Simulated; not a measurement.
# LaC₂: electron–phonon coupling and the meshes behind it

LaC₂, tetragonal, space group I4/mmm (No. 139); a = 3.892 Å and c = 6.530 Å. Computed with PBEsol. λ is the coupling constant of electrons and phonons, and the mesh of the coupling is the one on which the scattering of electrons was summed.

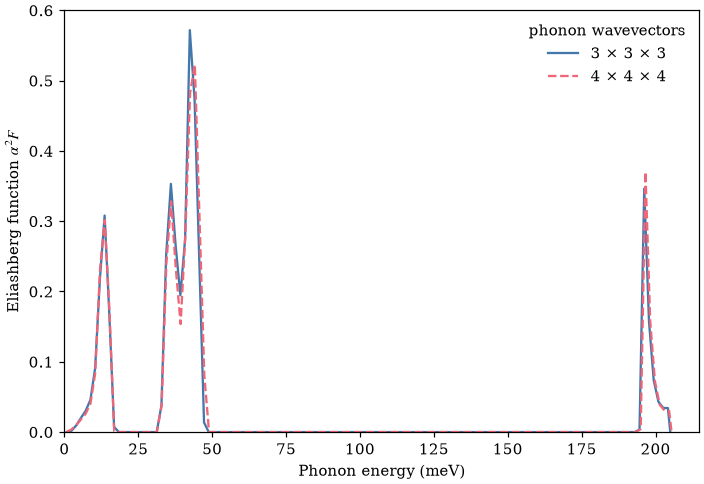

| phonon wavevectors | k-points | mesh of the coupling | λ | mean resistivity at 300 K (μΩ cm) |
| --- | --- | --- | --- | --- |
| 3 × 3 × 3 | 9 × 9 × 9 | 16 × 16 × 16 | 0.472 | 16.5 |
| 4 × 4 × 4 | 20 × 20 × 20 | 28 × 28 × 28 | 0.468 | 15.8 |

From the coarser to the finer set of meshes λ goes from 0.472 to 0.468, a change of 1.0 %. The meshes of electrons and phonons grow together, so the change belongs to both. How far the last value still is from that of endlessly fine meshes can't be read off these runs.

Run times and hardware (DFPT phonons and electron-phonon coupling, PBEsol, LaC2, 3 atoms, cutoff 420 eV), all on 1 × NVIDIA GB200 (shared by up to 2 runs) with 16 threads of Arm Neoverse V2, shared host:

| k-mesh | q-mesh | dense mesh | wall time |
| --- | --- | --- | --- |
| 9×9×9 | 3×3×3 | 16×16×16 | 41 s |
| 20×20×20 | 4×4×4 | 28×28×28 | 3.7 min |
